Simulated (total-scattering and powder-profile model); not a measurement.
# A simulated diffractometer scan of CsFe₂As₂

CsFe₂As₂ (space group I4/mmm, No. 139); a = 3.672 Å and c = 16.013 Å (computed by DFT). The scan is simulated, not measured: kinematic lines for Cu Kα₁ and Kα₂ radiation, an instrument's peak width, crystallites of 60 nm and a microstrain of 0.05 %, a background and counting noise; each point is the mean of eight steps.

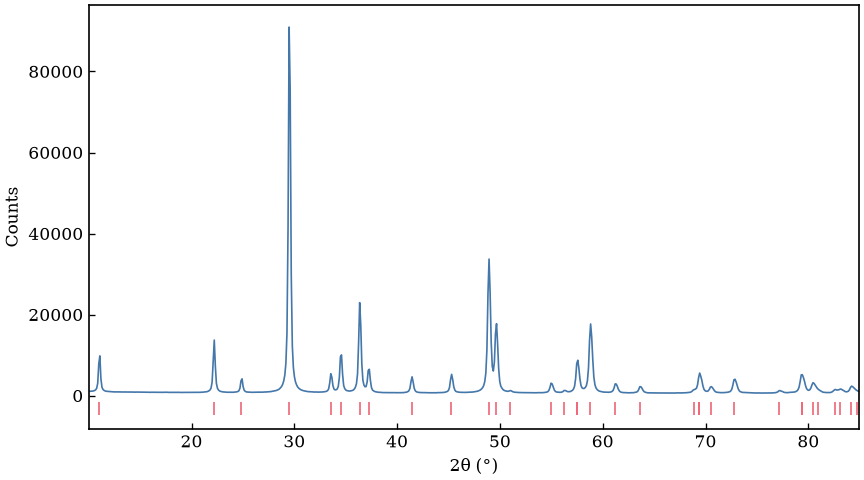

The ticks mark the lines that reach 0.4 % of the strongest; all 21 that reach 3 % of the strongest form maxima of their own. The highest peak, at 29.52°, is (103) with d = 3.025 Å. Kα₂ sets a second peak of half the height beside each line, 0.24° higher for (219) at 79.3°, where a line is 0.33° wide, so that the two merge.
